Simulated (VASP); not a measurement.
# GdAgGe: which moments are parallel?

GdAgGe in the hexagonal space group P6̄2m. Collinear spins, PBE+U in VASP. Arrows show the moments; their direction in space is only a way to draw them. Other atoms are drawn small. Thin lines mark a cell that repeats in the calculation.

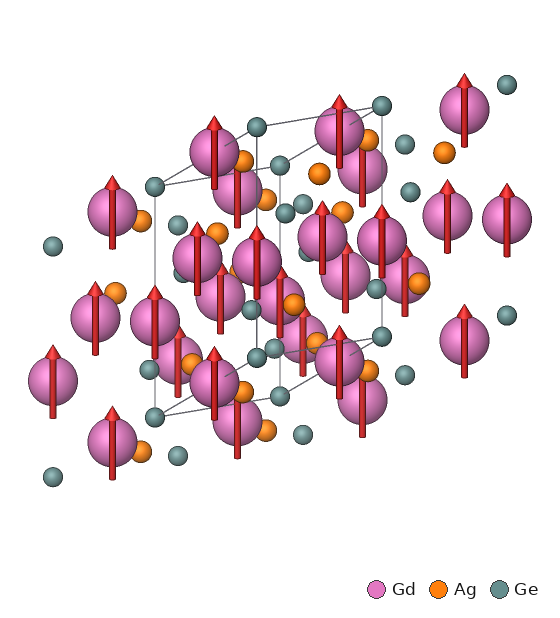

The Gd atoms carry 6.90 μB each, as VASP attributes them to the atoms. All Gd moments point the same way: the order is ferromagnetic. Whether this order is the lowest in energy takes runs of other orders to tell.

Cost of the run (VASP, SCF, PBE+U, spin-polarised, GdAgGe, 9 atoms, k-mesh 8×8×10, cutoff 420 eV): 7 min of wall time on 4 MPI ranks of Intel Xeon Platinum 8488C (Sapphire Rapids), shared host.
